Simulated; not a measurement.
# The band structure of Bi₂Te₃

A slab with the composition Bi₂Te₃, 17.0 Å thick; a = 4.386 Å in the plane. The bands below were calculated with the PBEsol functional and spin–orbit coupling (a plane-wave cutoff of 420 eV and 6 × 6 × 1 k-points). Zero is the Fermi level.

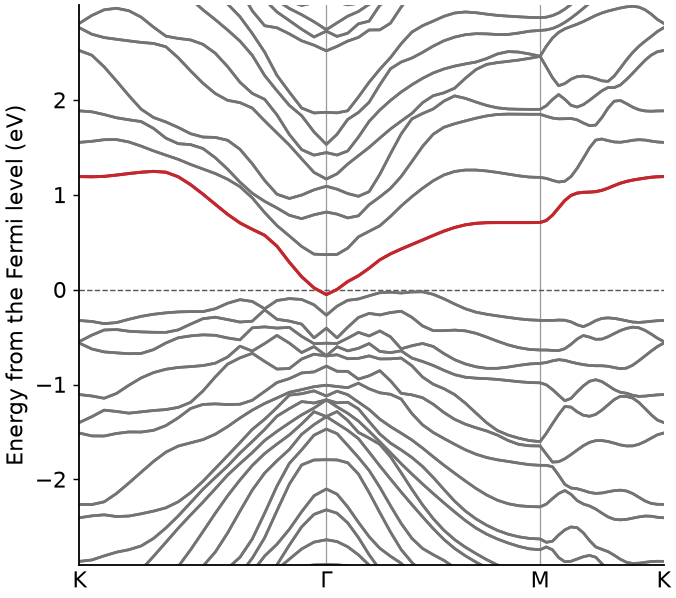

There is no gap: one band passes through the Fermi level on the path, each holding both spins. It runs from −0.05 eV at Γ to 1.25 eV between K and Γ (about 30 % of the way from K).

Cost of the run (SCF and bands, PBEsol, spin-orbit, Bi2Te3, 10 atoms, k-mesh 6×6×1, cutoff 420 eV): 11 min of wall time on 4 threads of Intel Xeon Platinum 8223CL at 3.00GHz (Skylake/Cascade Lake), shared host.
